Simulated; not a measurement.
# The crystal structure of Rb₂MnF₄

Rb₂MnF₄ (space group I4/mmm, No. 139), with a = 4.227 Å and c = 13.720 Å. The picture shows the structure after relaxing cell and atoms with PBEsol.

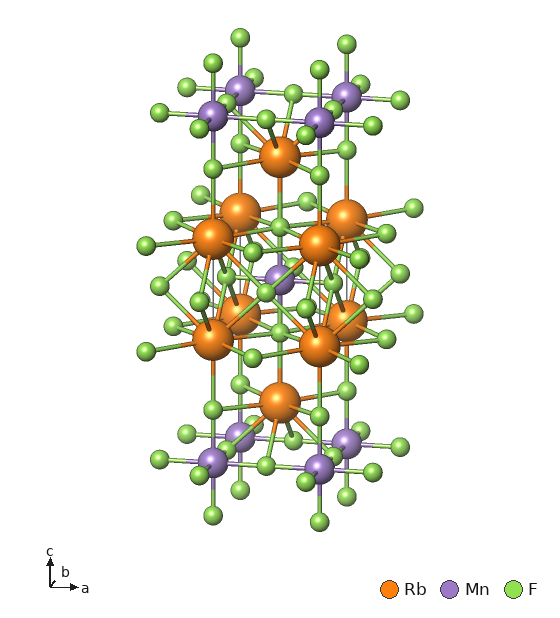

Atoms beyond the cell are drawn where they complete the neighbours of those inside.

**How many F atoms surround each Rb, and how far away?** Nine F, one at 2.77 Å and eight at 2.91–2.99 Å.

**By how many F atoms is Mn surrounded, and in which shape?** Six F, at the corners of an octahedron, 2.09–2.11 Å away.

Run time: 1.7 min on 4 threads of Arm Neoverse V2, shared host (cell relaxation, PBEsol, spin-polarised, Rb2MnF4, 7 atoms, k-mesh 10×10×10, cutoff 420 eV).
